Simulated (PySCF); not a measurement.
# C2H6AgO+: electronic structure in real space

Aim: take C2H6AgO+ and find what binds its two fragments and analyse its density (charges, bond critical points, surface potential).

Method: levels as typed in each script, gas phase, geometry from start geometry of a pair search; program: PySCF 2.14.0.

**1. The system as given**

SMILES `[Ag+].COC`, 10 atoms, charge 1, spin multiplicity 1.

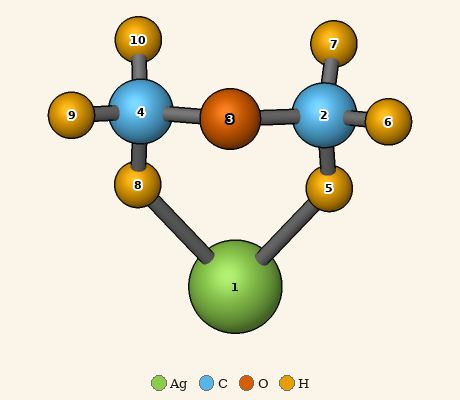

The structure; silver green, carbon blue, oxygen orange, hydrogen amber; atoms are numbered from 1 in the order of the file.

Geometry (Å):

```tsv
atom	x (Å)	y (Å)	z (Å)
Ag1	-1.0676	-0.0004	0.0102
C2	1.8295	-1.1575	-0.1636
O3	2.2896	-0.0028	0.4081
C4	1.8255	1.1624	-0.1620
H5	0.6661	-1.2095	-0.0318
H6	2.2664	-1.9994	0.3724
H7	2.0403	-1.2317	-1.2384
H8	0.6619	1.2101	-0.0301
H9	2.2595	2.0050	0.3751
H10	2.0360	1.2387	-1.2367
```

**2. Binding of the two fragments (PBE0/def2-svpd)**

The input, input.py:

```python
import numpy as np
from pyscf import gto, scf, dft
from pyscf.scf import atom_ks, atom_hf
from scipy.linalg import block_diag
from pyscf.dispersion import dftd3

def solve(mol, dm0=None, hcore=None):
    mf = (dft.UKS if mol.spin else dft.RKS)(mol, xc='pbe0')
    mf.grids.level = 3
    mf = mf.density_fit(auxbasis='def2-universal-jkfit')
    mf.conv_tol, mf.max_cycle = 1e-8, 80
    if hcore is not None:
        mf.get_hcore = lambda *args: hcore
    mf.kernel(dm0)
    if not mf.converged:
        mf = mf.newton().run(mf.mo_coeff, mf.mo_occ, max_cycle=30)
    assert mf.converged, 'SCF not converged'
    return mf

mol = gto.M(atom='''
Ag    -1.06758    -0.00043     0.01018
C      1.82948    -1.15754    -0.16363
O      2.28955    -0.00276     0.40814
C      1.82547     1.16240    -0.16204
H      0.66607    -1.20948    -0.03180
H      2.26643    -1.99937     0.37240
H      2.04030    -1.23166    -1.23840
H      0.66189     1.21014    -0.03014
H      2.25951     2.00500     0.37514
H      2.03602     1.23873    -1.23671
''', basis='def2-svpd', ecp={'Ag': 'def2-svpd'}, charge=1, spin=0, verbose=4)
mol_a = gto.M(atom='''
Ag    -1.06758    -0.00043     0.01018
ghost-C      1.82948    -1.15754    -0.16363
ghost-O      2.28955    -0.00276     0.40814
ghost-C      1.82547     1.16240    -0.16204
ghost-H      0.66607    -1.20948    -0.03180
ghost-H      2.26643    -1.99937     0.37240
ghost-H      2.04030    -1.23166    -1.23840
ghost-H      0.66189     1.21014    -0.03014
ghost-H      2.25951     2.00500     0.37514
ghost-H      2.03602     1.23873    -1.23671
''', basis='def2-svpd', ecp={'Ag': 'def2-svpd'}, charge=1, spin=0, verbose=4)
mol_b = gto.M(atom='''
ghost-Ag    -1.06758    -0.00043     0.01018
C      1.82948    -1.15754    -0.16363
O      2.28955    -0.00276     0.40814
C      1.82547     1.16240    -0.16204
H      0.66607    -1.20948    -0.03180
H      2.26643    -1.99937     0.37240
H      2.04030    -1.23166    -1.23840
H      0.66189     1.21014    -0.03014
H      2.25951     2.00500     0.37514
H      2.03602     1.23873    -1.23671
''', basis='def2-svpd', charge=0, spin=0, verbose=4)
ab, a, b = solve(mol), solve(mol_a), solve(mol_b)
e_int = ab.e_tot - a.e_tot - b.e_tot
print('counterpoise-corrected interaction energy / kcal/mol', e_int * 627.5095)
def disp(atoms, charge):
    m = gto.M(atom=atoms, charge=charge, basis='sto-3g', spin=None, unit='Bohr', verbose=0)
    return dftd3.DFTD3Dispersion(m, xc='pbe0', version='d3bj').get_dispersion()['energy']
e_disp = disp(mol._atom, mol.charge) - disp(mol._atom[:1], mol_a.charge) - disp(mol._atom[1:], mol_b.charge)
print('D3(BJ) part / kcal/mol', e_disp * 627.5095)
# spherically averaged free atoms, for the promolecule
atom_ks.AtomSphAverageRKS.init_guess_by_vsap = lambda self, mol=None: self.init_guess_by_minao(mol)  # core potentials
atm = atom_ks.get_atm_nrks(mol, xc='pbe0')
pro = block_diag(*[(atm[a[0]][2] * atm[a[0]][3]) @ atm[a[0]][2].T for a in mol._atom])
np.savez('result.npz', e_int=e_int, e_disp=e_disp, dm_a=a.make_rdm1(), dm_b=b.make_rdm1(), c=ab.mo_coeff, occ=ab.mo_occ, eps=ab.mo_energy, pro=pro, d=[f.dip_moment(verbose=0) for f in (ab, a, b)])
```

Command:

```bash
$ OMP_NUM_THREADS=1 python input.py
```

Log:

```text
[ENV] PYSCF_TMPDIR <dir>
[ENV] PYSCF_MAX_MEMORY 1375
[INPUT] verbose = 4
[INPUT] num. atoms = 10
[INPUT] num. electrons = 44
[INPUT] charge = 1
[INPUT] spin (= nelec alpha-beta = 2S) = 0
[INPUT] symmetry False subgroup None
[INPUT] Mole.unit = angstrom
[INPUT] Symbol           X                Y                Z      unit          X                Y                Z       unit  Magmom
[INPUT]  1 Ag    -1.067580000000  -0.000430000000   0.010180000000 AA   -2.017433816063  -0.000812582234   0.019237411948 Bohr   0.0
[INPUT]  2 C      1.829480000000  -1.157540000000  -0.163630000000 AA    3.457216150369  -2.187433578229  -0.309215885763 Bohr   0.0
[INPUT]  3 O      2.289550000000  -0.002760000000   0.408140000000 AA    4.326622448498  -0.005215644104   0.771272820480 Bohr   0.0
[INPUT]  4 C      1.825470000000   1.162400000000  -0.162040000000 AA    3.449638348610   2.196617647194  -0.306211221225 Bohr   0.0
[INPUT]  5 H      0.666070000000  -1.209480000000  -0.031800000000 AA    1.258689879789  -2.285585953139  -0.060093290761 Bohr   0.0
[INPUT]  6 H      2.266430000000  -1.999370000000   0.372400000000 AA    4.282931980498  -3.778261721672   0.703734008788 Bohr   0.0
[INPUT]  7 H      2.040300000000  -1.231660000000  -1.238400000000 AA    3.855608211950  -2.327500078582  -2.340236832661 Bohr   0.0
[INPUT]  8 H      0.661890000000   1.210140000000  -0.030140000000 AA    1.250790824588   2.286833172381  -0.056956345394 Bohr   0.0
[INPUT]  9 H      2.259510000000   2.005000000000   0.375140000000 AA    4.269855075716   3.788900879753   0.708911858369 Bohr   0.0
[INPUT] 10 H      2.036020000000   1.238730000000  -1.236710000000 AA    3.847520184137   2.340860442282  -2.337043195511 Bohr   0.0

nuclear repulsion = 167.383052662785
number of shells = 61
number of NR pGTOs = 213
number of NR cGTOs = 145
basis = def2-svpd
ecp = {'Ag': 'def2-svpd'}

[ENV] PYSCF_TMPDIR <dir>
[ENV] PYSCF_MAX_MEMORY 1375
[INPUT] verbose = 4
[INPUT] num. atoms = 10
[INPUT] num. electrons = 18
[INPUT] charge = 1
[INPUT] spin (= nelec alpha-beta = 2S) = 0
[INPUT] symmetry False subgroup None
[INPUT] Mole.unit = angstrom
[INPUT] Symbol           X                Y                Z      unit          X                Y                Z       unit  Magmom
[INPUT]  1 Ag    -1.067580000000  -0.000430000000   0.010180000000 AA   -2.017433816063  -0.000812582234   0.019237411948 Bohr   0.0
[INPUT]  2 GHOST-C   1.829480000000  -1.157540000000  -0.163630000000 AA    3.457216150369  -2.187433578229  -0.309215885763 Bohr   0.0
[INPUT]  3 GHOST-O   2.289550000000  -0.002760000000   0.408140000000 AA    4.326622448498  -0.005215644104   0.771272820480 Bohr   0.0
[INPUT]  4 GHOST-C   1.825470000000   1.162400000000  -0.162040000000 AA    3.449638348610   2.196617647194  -0.306211221225 Bohr   0.0
[INPUT]  5 GHOST-H   0.666070000000  -1.209480000000  -0.031800000000 AA    1.258689879789  -2.285585953139  -0.060093290761 Bohr   0.0
[INPUT]  6 GHOST-H   2.266430000000  -1.999370000000   0.372400000000 AA    4.282931980498  -3.778261721672   0.703734008788 Bohr   0.0
[INPUT]  7 GHOST-H   2.040300000000  -1.231660000000  -1.238400000000 AA    3.855608211950  -2.327500078582  -2.340236832661 Bohr   0.0
[INPUT]  8 GHOST-H   0.661890000000   1.210140000000  -0.030140000000 AA    1.250790824588   2.286833172381  -0.056956345394 Bohr   0.0
[INPUT]  9 GHOST-H   2.259510000000   2.005000000000   0.375140000000 AA    4.269855075716   3.788900879753   0.708911858369 Bohr   0.0
[INPUT] 10 GHOST-H   2.036020000000   1.238730000000  -1.236710000000 AA    3.847520184137   2.340860442282  -2.337043195511 Bohr   0.0

nuclear repulsion = 1.805e-198
number of shells = 61
number of NR pGTOs = 213
number of NR cGTOs = 145
basis = def2-svpd
ecp = {'Ag': 'def2-svpd'}

[ENV] PYSCF_TMPDIR <dir>
[ENV] PYSCF_MAX_MEMORY 1375
[INPUT] verbose = 4
[INPUT] num. atoms = 10
[INPUT] num. electrons = 26
[INPUT] charge = 0
[INPUT] spin (= nelec alpha-beta = 2S) = 0
[INPUT] symmetry False subgroup None
[INPUT] Mole.unit = angstrom
[INPUT] Symbol           X                Y                Z      unit          X                Y                Z       unit  Magmom
[INPUT]  1 GHOST-Ag  -1.067580000000  -0.000430000000   0.010180000000 AA   -2.017433816063  -0.000812582234   0.019237411948 Bohr   0.0
[INPUT]  2 C      1.829480000000  -1.157540000000  -0.163630000000 AA    3.457216150369  -2.187433578229  -0.309215885763 Bohr   0.0
[INPUT]  3 O      2.289550000000  -0.002760000000   0.408140000000 AA    4.326622448498  -0.005215644104   0.771272820480 Bohr   0.0
[INPUT]  4 C      1.825470000000   1.162400000000  -0.162040000000 AA    3.449638348610   2.196617647194  -0.306211221225 Bohr   0.0
[INPUT]  5 H      0.666070000000  -1.209480000000  -0.031800000000 AA    1.258689879789  -2.285585953139  -0.060093290761 Bohr   0.0
[INPUT]  6 H      2.266430000000  -1.999370000000   0.372400000000 AA    4.282931980498  -3.778261721672   0.703734008788 Bohr   0.0
[INPUT]  7 H      2.040300000000  -1.231660000000  -1.238400000000 AA    3.855608211950  -2.327500078582  -2.340236832661 Bohr   0.0
[INPUT]  8 H      0.661890000000   1.210140000000  -0.030140000000 AA    1.250790824588   2.286833172381  -0.056956345394 Bohr   0.0
[INPUT]  9 H      2.259510000000   2.005000000000   0.375140000000 AA    4.269855075716   3.788900879753   0.708911858369 Bohr   0.0
[INPUT] 10 H      2.036020000000   1.238730000000  -1.236710000000 AA    3.847520184137   2.340860442282  -2.337043195511 Bohr   0.0

nuclear repulsion = 84.6576398439647
number of shells = 61
number of NR pGTOs = 213
number of NR cGTOs = 145
basis = def2-svpd
ecp = {}

******** <class 'pyscf.df.df_jk.DFRKS'> ********
method = DFRKS
initial guess = minao
damping factor = 0
level_shift factor = 0
DIIS = <class 'pyscf.scf.diis.CDIIS'>
diis_start_cycle = 1
diis_space = 8
diis_damp = 0
SCF conv_tol = 1e-08
SCF conv_tol_grad = None
SCF max_cycles = 80
direct_scf = False
XC library pyscf.dft.libxc version 7.0.0
    S. Lehtola, C. Steigemann, M. J.T. Oliveira, and M. A.L. Marques.,  SoftwareX 7, 1–5 (2018)
XC functionals = pbe0
    C. Adamo and V. Barone.,  J. Chem. Phys. 110, 6158 (1999)
    M. Ernzerhof and G. E. Scuseria.,  J. Chem. Phys. 110, 5029 (1999)
radial grids:
    Treutler-Ahlrichs [JCP 102, 346 (1995); DOI:10.1063/1.469408] (M4) radial grids

becke partition: Becke, JCP 88, 2547 (1988); DOI:10.1063/1.454033
pruning grids: <function nwchem_prune at 0xed766470f600>
grids dens level: 3
symmetrized grids: False
atomic radii adjust function: <function treutler_atomic_radii_adjust at 0xed7664744540>
small_rho_cutoff = 0
Set gradient conv threshold to 0.0001
Initial guess from minao.
tot grids = 123608
******** <class 'pyscf.df.df.DF'> ********
auxbasis = def2-universal-jkfit
init E= -289.378099295354
  HOMO = -0.623300631534693  LUMO = -0.580358776958807  gap/eV = 1.16851
cycle= 1 E= -299.710287416409  delta_E= -10.3  |g|=  2.1  |ddm|= 10.7
  HOMO = -0.22208846371729  LUMO = -0.220552926137628  gap/eV = 0.04178
cycle= 2 E= -260.982362723991  delta_E= 38.7  |g|= 6.91  |ddm|= 19.1
  HOMO = -0.49059916115792  LUMO = -0.411265426355392  gap/eV = 2.15878
cycle= 3 E= -301.275947281644  delta_E= -40.3  |g|= 0.593  |ddm|= 16.3
  HOMO = -0.453192314923811  LUMO = -0.316392150732128  gap/eV = 3.72252
cycle= 4 E= -301.370320794179  delta_E= -0.0944  |g|= 0.478  |ddm|= 1.74
  HOMO = -0.487217061928348  LUMO = -0.313661849158386  gap/eV = 4.72268
cycle= 5 E= -301.413020430148  delta_E= -0.0427  |g|= 0.139  |ddm|= 0.493
  HOMO = -0.468830186816859  LUMO = -0.308212485985351  gap/eV = 4.37063
cycle= 6 E= -301.416148676135  delta_E= -0.00313  |g|= 0.0573  |ddm|= 0.214
  HOMO = -0.474961957394154  LUMO = -0.313221893079234  gap/eV = 4.40117
cycle= 7 E= -301.416844749483  delta_E= -0.000696  |g|= 0.0134  |ddm|= 0.0823
  HOMO = -0.473024295748758  LUMO = -0.313180697879044  gap/eV = 4.34957
cycle= 8 E= -301.416884701656  delta_E= -4e-05  |g|= 0.00506  |ddm|= 0.0193
  HOMO = -0.472659170847415  LUMO = -0.313693575884948  gap/eV = 4.32567
cycle= 9 E= -301.416891839437  delta_E= -7.14e-06  |g|= 0.00111  |ddm|= 0.00959
  HOMO = -0.472705766628781  LUMO = -0.313753338154164  gap/eV = 4.32532
cycle= 10 E= -301.416892098696  delta_E= -2.59e-07  |g|= 0.000549  |ddm|= 0.00216
  HOMO = -0.472709668202636  LUMO = -0.313721313182633  gap/eV = 4.32629
cycle= 11 E= -301.416892172405  delta_E= -7.37e-08  |g|= 7.85e-05  |ddm|= 0.000668
  HOMO = -0.472722800464847  LUMO = -0.313711588429523  gap/eV = 4.32692
cycle= 12 E= -301.416892174253  delta_E= -1.85e-09  |g|= 1.33e-05  |ddm|= 0.000196
  HOMO = -0.472721884761537  LUMO = -0.313711116036934  gap/eV = 4.32690
Extra cycle  E= -301.416892174314  delta_E= -6.15e-11  |g|= 1.23e-05  |ddm|= 4.56e-05
converged SCF energy = -301.416892174314

******** <class 'pyscf.df.df_jk.DFRKS'> ********
method = DFRKS
initial guess = minao
damping factor = 0
level_shift factor = 0
...
converged SCF energy = -154.733085281146
counterpoise-corrected interaction energy / kcal/mol -21.84171482736833
D3(BJ) part / kcal/mol -1.8919659062456895
Spherically averaged atomic KS for {'Ag', 'C', 'O', 'H'}

******** <class 'pyscf.scf.atom_ks.AtomSphAverageRKS'> ********
method = AtomSphAverageRKS
initial guess = vsap
damping factor = 0
level_shift factor = 0
diis_start_cycle = 1
diis_space = 12
SCF conv_tol = 1e-09
SCF conv_tol_grad = None
SCF max_cycles = 50
direct_scf = True
direct_scf_tol = 1e-13
XC library pyscf.dft.libxc version 7.0.0
    S. Lehtola, C. Steigemann, M. J.T. Oliveira, and M. A.L. Marques.,  SoftwareX 7, 1–5 (2018)
XC functionals = pbe0
    C. Adamo and V. Barone.,  J. Chem. Phys. 110, 6158 (1999)
    M. Ernzerhof and G. E. Scuseria.,  J. Chem. Phys. 110, 5029 (1999)
radial grids:
    Treutler-Ahlrichs [JCP 102, 346 (1995); DOI:10.1063/1.469408] (M4) radial grids

becke partition: Becke, JCP 88, 2547 (1988); DOI:10.1063/1.454033
pruning grids: <function nwchem_prune at 0xed766470f600>
grids dens level: 3
symmetrized grids: False
atomic radii adjust function: <function treutler_atomic_radii_adjust at 0xed7664744540>
User specified grid scheme (100, 434)
small_rho_cutoff = 0
Set gradient conv threshold to 3.16228e-05
tot grids = 23448
init E= 32.9274139391126
cycle= 1 E= 21.0475332088641  delta_E= -11.9  |g|=    0  |ddm|= 3.17
cycle= 2 E= 21.9546001649084  delta_E= 0.907  |g|=    0  |ddm|= 4.22
cycle= 3 E= 20.494398290929  delta_E= -1.46  |g|=    0  |ddm|= 1.86
cycle= 4 E= 20.4978541484014  delta_E= 0.00346  |g|=    0  |ddm|= 0.606
cycle= 5 E= 20.4754305479684  delta_E= -0.0224  |g|=    0  |ddm|= 0.331
cycle= 6 E= 20.4754524292627  delta_E= 2.19e-05  |g|=    0  |ddm|= 0.0393
cycle= 7 E= 20.4753708746395  delta_E= -8.16e-05  |g|=    0  |ddm|= 0.0185
cycle= 8 E= 20.4753710181217  delta_E= 1.43e-07  |g|=    0  |ddm|= 0.00294
cycle= 9 E= 20.4753704772214  delta_E= -5.41e-07  |g|=    0  |ddm|= 0.00152
cycle= 10 E= 20.4753704782023  delta_E= 9.81e-10  |g|=    0  |ddm|= 0.000255
Extra cycle  E= 20.475370479541  delta_E= 1.34e-09  |g|=    0  |ddm|= 0.000291
Atomic HF for atom  Ag  converged. SCF energy = 20.475370479541

******** <class 'pyscf.scf.atom_ks.AtomSphAverageRKS'> ********
method = AtomSphAverageRKS
initial guess = vsap
damping factor = 0
level_shift factor = 0
diis_start_cycle = 1
diis_space = 12
SCF conv_tol = 1e-09
SCF conv_tol_grad = None
SCF max_cycles = 50
direct_scf = True
direct_scf_tol = 1e-13
XC library pyscf.dft.libxc version 7.0.0
    S. Lehtola, C. Steigemann, M. J.T. Oliveira, and M. A.L. Marques.,  SoftwareX 7, 1–5 (2018)
XC functionals = pbe0
    C. Adamo and V. Barone.,  J. Chem. Phys. 110, 6158 (1999)
    M. Ernzerhof and G. E. Scuseria.,  J. Chem. Phys. 110, 5029 (1999)
radial grids:
    Treutler-Ahlrichs [JCP 102, 346 (1995); DOI:10.1063/1.469408] (M4) radial grids

becke partition: Becke, JCP 88, 2547 (1988); DOI:10.1063/1.454033
pruning grids: <function nwchem_prune at 0xed766470f600>
grids dens level: 3
symmetrized grids: False
atomic radii adjust function: <function treutler_atomic_radii_adjust at 0xed7664744540>
User specified grid scheme (100, 434)
small_rho_cutoff = 0
Set gradient conv threshold to 3.16228e-05
tot grids = 24752
init E= 129.770141857391
cycle= 1 E= 129.754885368818  delta_E= -0.0153  |g|=    0  |ddm|=  0.4
cycle= 2 E= 129.751548654188  delta_E= -0.00334  |g|=    0  |ddm|= 0.221
cycle= 3 E= 129.750506822907  delta_E= -0.00104  |g|=    0  |ddm|= 0.111
cycle= 4 E= 129.750324185439  delta_E= -0.000183  |g|=    0  |ddm|= 0.0519
cycle= 5 E= 129.750265899804  delta_E= -5.83e-05  |g|=    0  |ddm|= 0.0261
cycle= 6 E= 129.75025594584  delta_E= -9.95e-06  |g|=    0  |ddm|= 0.0122
cycle= 7 E= 129.750252755267  delta_E= -3.19e-06  |g|=    0  |ddm|= 0.00609
cycle= 8 E= 129.750252212827  delta_E= -5.42e-07  |g|=    0  |ddm|= 0.00284
cycle= 9 E= 129.750252038782  delta_E= -1.74e-07  |g|=    0  |ddm|= 0.00142
cycle= 10 E= 129.750252009223  delta_E= -2.96e-08  |g|=    0  |ddm|= 0.000664
cycle= 11 E= 129.750251999737  delta_E= -9.49e-09  |g|=    0  |ddm|= 0.000332
cycle= 12 E= 129.750251998126  delta_E= -1.61e-09  |g|=    0  |ddm|= 0.000155
cycle= 13 E= 129.750251997501  delta_E= -6.25e-10  |g|=    0  |ddm|= 4.58e-05
Extra cycle  E= 129.75025199749  delta_E= -1.03e-11  |g|=    0  |ddm|= 1.24e-05
Atomic HF for atom  C  converged. SCF energy = 129.75025199749

******** <class 'pyscf.scf.atom_ks.AtomSphAverageRKS'> ********
method = AtomSphAverageRKS
initial guess = vsap
damping factor = 0
level_shift factor = 0
diis_start_cycle = 1
diis_space = 12
SCF conv_tol = 1e-09
SCF conv_tol_grad = None
SCF max_cycles = 50
direct_scf = True
direct_scf_tol = 1e-13
XC library pyscf.dft.libxc version 7.0.0
    S. Lehtola, C. Steigemann, M. J.T. Oliveira, and M. A.L. Marques.,  SoftwareX 7, 1–5 (2018)
XC functionals = pbe0
    C. Adamo and V. Barone.,  J. Chem. Phys. 110, 6158 (1999)
    M. Ernzerhof and G. E. Scuseria.,  J. Chem. Phys. 110, 5029 (1999)
radial grids:
    Treutler-Ahlrichs [JCP 102, 346 (1995); DOI:10.1063/1.469408] (M4) radial grids

becke partition: Becke, JCP 88, 2547 (1988); DOI:10.1063/1.454033
pruning grids: <function nwchem_prune at 0xed766470f600>
grids dens level: 3
symmetrized grids: False
atomic radii adjust function: <function treutler_atomic_radii_adjust at 0xed7664744540>
User specified grid scheme (100, 434)
small_rho_cutoff = 0
Set gradient conv threshold to 3.16228e-05
tot grids = 24752
init E= 92.6375975049621
cycle= 1 E= 92.6313370328329  delta_E= -0.00626  |g|=    0  |ddm|= 0.0959
cycle= 2 E= 92.6312044435017  delta_E= -0.000133  |g|=    0  |ddm|= 0.071
cycle= 3 E= 92.6305959301689  delta_E= -0.000609  |g|=    0  |ddm|= 0.0355
cycle= 4 E= 92.6305956810229  delta_E= -2.49e-07  |g|=    0  |ddm|= 0.00321
cycle= 5 E= 92.6305944281876  delta_E= -1.25e-06  |g|=    0  |ddm|= 0.0016
cycle= 6 E= 92.6305944277225  delta_E= -4.65e-10  |g|=    0  |ddm|= 0.000139
Extra cycle  E= 92.6305944273347  delta_E= -3.88e-10  |g|=    0  |ddm|= 0.000127
Atomic HF for atom  O  converged. SCF energy = 92.6305944273347

******** <class 'pyscf.scf.atom_ks.AtomSphAverageRKS'> ********
method = AtomSphAverageRKS
initial guess = vsap
damping factor = 0
level_shift factor = 0
diis_start_cycle = 1
diis_space = 12
SCF conv_tol = 1e-09
SCF conv_tol_grad = None
SCF max_cycles = 50
direct_scf = True
direct_scf_tol = 1e-13
XC library pyscf.dft.libxc version 7.0.0
    S. Lehtola, C. Steigemann, M. J.T. Oliveira, and M. A.L. Marques.,  SoftwareX 7, 1–5 (2018)
XC functionals = pbe0
    C. Adamo and V. Barone.,  J. Chem. Phys. 110, 6158 (1999)
    M. Ernzerhof and G. E. Scuseria.,  J. Chem. Phys. 110, 5029 (1999)
radial grids:
    Treutler-Ahlrichs [JCP 102, 346 (1995); DOI:10.1063/1.469408] (M4) radial grids

becke partition: Becke, JCP 88, 2547 (1988); DOI:10.1063/1.454033
pruning grids: <function nwchem_prune at 0xed766470f600>
grids dens level: 3
symmetrized grids: False
atomic radii adjust function: <function treutler_atomic_radii_adjust at 0xed7664744540>
User specified grid scheme (100, 434)
small_rho_cutoff = 0
Set gradient conv threshold to 3.16228e-05
tot grids = 26240
init E= 166.962499609731
cycle= 1 E= 166.949002708994  delta_E= -0.0135  |g|=    0  |ddm|= 0.28
cycle= 2 E= 166.948925613492  delta_E= -7.71e-05  |g|=    0  |ddm|= 0.0211
cycle= 3 E= 166.948925338279  delta_E= -2.75e-07  |g|=    0  |ddm|= 0.00126
cycle= 4 E= 166.948925337242  delta_E= -1.04e-09  |g|=    0  |ddm|= 7.73e-05
cycle= 5 E= 166.948925337239  delta_E= -3.04e-12  |g|=    0  |ddm|= 2.37e-06
Extra cycle  E= 166.948925337238  delta_E= -8.53e-13  |g|=    0  |ddm|= 2.22e-06
Atomic HF for atom  H  converged. SCF energy = 166.948925337238
```

It took 46 s on 1 thread of Arm Neoverse V1, shared host; peak memory 0.65 GiB.

The free atoms at the end serve only for the promolecule density; their printed energies are not used.

(Part 1 of 3 ends here.)
